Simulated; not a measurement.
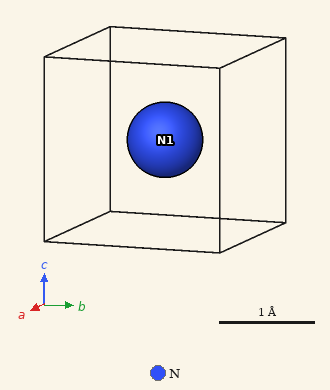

**Figure 1.** The structure (ball-and-stick view of the cell of the calculation, seen slightly off an axis; atoms are numbered from 1 in the order of the input).

Single-point calculation, with input and output: N

The run: single-point calculation of N (Pm-3m, 1 atom in the cell). Method and program: DFT PBE, scalar-relativistic, plane waves, PAW, no spin polarisation.

The structure was made by swapping elements on the sites of another compound; it need not be a known phase. It belongs to a series of runs on one base structure; here: As replaced by N, lengths x 0.758, a random strain and shift of atoms within the space group. Figures and captions count atoms from 1; the log counts them from 0 in places.

### Input file
```yaml
crystal:
  lattice:
    - [1.9742163227, 0.0, 0.0]
    - [0.0, 1.9742163227, 0.0]
    - [0.0, 0.0, 1.9742163227]
  atoms:
    - { symbol: "N", position: [0.5, 0.5, 0.5] }
basis:
  ecutwfc: 420
kpoints:
  mp_grid: { grid: [20, 20, 20] }
hamiltonian:
  xc: pbe
scf:
  occupations: { method: gaussian, width: 0.1 }
output:
  forces: true
  stress: true
  eigenvalues: true
```

Launched with:
```bash
dft run input.yaml --threads 1 --pin off --max-ram 1331MiB --backend cpu --events-out ev --progress --plain --runs-dir out
```

### Output
```
Engine: dft, x86_64-unknown-linux-gnu
Pseudopotentials: kind: paw
Pseudopotential: N, paw, valence charge 5, recommended cutoff 420 eV (normal), N.paw
Functional definition: PBE
  parameter kappa = 0.804
  parameter beta = 0.06672455060314922
  exchange = pbe_x(kappa = kappa, mu = beta*pi^2/3)
  correlation = pbe_c(beta = beta)
Crystal: 1 atoms, lattice volume = 7.695 Å³
Basis set: ecut = 420 eV, 147 PW (Γ), exchange–correlation on 30×30×30 points (8 copies of the dense FFT grid, shifted against one another)
Bands: 7, of which v1, the nominal top of the filled ones, is band 3 counted from 1 (2 counted from 0)
Symmetry: 48 space group operations
Space group: Pm-3m (ITA 221), of the structure as read, at distance tolerance 2.0e-5 Å
k-points: 286 of 8000
Non-local potential: N, projectors of the file, l = 0: 2, l = 1: 2, l = 2: 1
PAW form: soft (Blöchl's): semilocal exchange-correlation on the pseudo side does not see the compensation charge
PAW one-centre angular grid: N, 110 points (default); XC on 64 Gauss nodes
Initial density: superposition of atomic densities (neutral atoms: chi_scale 0, normalization atom), corrected by the library's trained network
Initial wavefunctions: pseudopotential atomic-orbital guess
Functional: x = pbe(κ = 0.804, μ = 0.2195149727645171), c = pbe(β = 0.06672455060314922)
SCF iter   1: F=—  HF=-380.587019 eV  |F-HF|=—  |Δ(HF+E_count)|=         —  Δρ=1.85e-3  dr2=6.63e-5  ethr=1.77e-3  ⟨swp⟩=5.1  Hψ=14232  notcnv=0
preconditioner: auto → none  [metal: Δε(μ)=0.049 eV  Ē_g=25.135 eV  σ=0.100 eV  W_gap=0.26  n_scr=0 (ndim 8)  ℏωp=29.9 eV  f_vac=0.000  D(μ)=0.26/eV (n_scr^D=0)]
SCF iter   2: F=—  HF=-380.587064 eV  |F-HF|=—  |Δ(HF+E_count)|=   4.44e-5  Δρ=1.18e-3  dr2=4.47e-5  ethr=1.33e-6  ⟨swp⟩=2.4  Hψ=4896  notcnv=0
SCF iter   3: F=—  HF=-380.587148 eV  |F-HF|=—  |Δ(HF+E_count)|=   8.46e-5  Δρ=3.57e-4  dr2=4.59e-6  ethr=8.93e-7  ⟨swp⟩=2.1  Hψ=2568  notcnv=0
SCF iter   4: F=—  HF=-380.587153 eV  |F-HF|=—  |Δ(HF+E_count)|=   5.16e-6  Δρ=2.27e-4  dr2=2.36e-6  ethr=9.18e-8  ⟨swp⟩=2.1  Hψ=2344  notcnv=0
iter 5 did not close the SCF: its close was put off for the readings that it lacked (scf_convergence_deferred on its scf_iter line)
SCF iter   5: F=-380.587152 eV  HF=-380.587152 eV  |F-HF|=3.41e-8  |Δ(HF+E_count)|=   9.57e-7  Δρ=3.34e-5  dr2=5.82e-8  ethr=4.71e-8  ⟨swp⟩=1.9  Hψ=2441  notcnv=0
SCF iter   6: F=-380.587152 eV  HF=-380.587152 eV  |F-HF|=4.80e-9  |Δ(HF+E_count)|=   1.84e-8  Δρ=1.24e-5  dr2=8.01e-9  ethr=1.16e-9  ⟨swp⟩=3.1  Hψ=7186  notcnv=0
SCF 1 converged in 6 iterations: F = -380.587152 eV  dr2 = 8.01e-9
  greatest PAW one-centre occupation: 0.850 electrons in one spin orbital (limit 2), on the N atom at site 0 (counted from 0), in its partial waves of l = 0
```

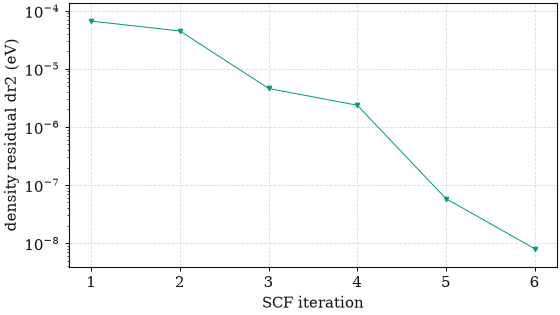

**Figure 2.** Convergence of the self-consistent field: density residual dr2 against the SCF iteration. The residual falls at every step.

```
SCF converged after 6 iterations
Free energy (F): -380.587152 eV
Harris-Foulkes:  -380.587152 eV  (|F-HF|=4.80e-9)
Internal energy: -380.585859 eV  (E = F + TS)
E sigma→0 (E₀):  -380.586505 eV
Entropy (-TS):   -0.001294 eV (-1.294 meV/atom)
Fermi energy:    7.817549 eV
--- Per-component energies (eV) ---
  E_band       = 0.354498
  E_kinetic    = 119.279484
  E_local      = -134.817002  (includes V_loc(G=0)·N_el)
  E_nonlocal   = 46.988593
  E_hartree    = 29.258770
  E_xc         = -57.577191
  E_vxc        = -73.060938  (∫ρ·V_xc dr)
  E_paw        = -125.033166  (= ΣΔE_a)
  E_vpaw       = -16.552320  (= ΣTr[D̂ρ^β])
  E_aug_tail   = 0.000071  (compensation charges beyond the density's cutoff)
  E_ewald      = -258.685417
  E_smearing   = -0.001294  (= −TS)
  E_closure    = -0.000000  (closes the sum)
  Σ components = -380.587152   (vs F -380.587152, Δ=0.00e0)
--- Forces (eV/Å), atoms counted from 1 ---
  atom   1  N      0.00000000    -0.00000000    -0.00000000
  max |Σ_I F_I| component: 4.21e-30 eV/Å
--- Stress (GPa, compression-positive) ---
      -25.848509      -0.000000       0.000000
       -0.000000     -25.848509       0.000000
        0.000000       0.000000     -25.848509
  P = ⅓ Tr σ = -25.8485 GPa (-258.485 kbar)
--- Band table (eV; the first three rows and the last of 286) ---
  k-point 0: bands = ["-12.2896", "11.3818", "11.3818", "11.3818", "27.3708", "32.4188", "32.4188"]
  k-point 1: bands = ["-12.2168", "11.0253", "11.4144", "11.4144", "27.4538", "32.5053", "32.7233"]
  k-point 2: bands = ["-11.9991", "10.0495", "11.5077", "11.5077", "27.6705", "32.7626", "33.5506"]
  k-point 285: bands = ["1.9078", "5.2698", "5.2698", "5.2698", "26.2062", "26.2062", "26.2062"]
```

### Key numbers

- outcome: converged
- space group (tolerance 0.01 Å): Pm-3m (221)
- electrons treated: 5
- free energy: −380.5872 eV
- Fermi energy: 7.818 eV
- gap on the k-point mesh: none (metallic)
- pressure: −25.85 GPa
- largest force (length of the vector): under 0.001 eV/Å
- hardware: 1 thread of an x86-64 CPU, shared host
- wall time: 3.9 s
- peak memory: 0.28 GiB

The cell holds an odd number of electrons but the run has no spin polarisation, so it comes out as a metal. The cell is under a tension of 26 GPa at this level, so it is not at its equilibrium volume.
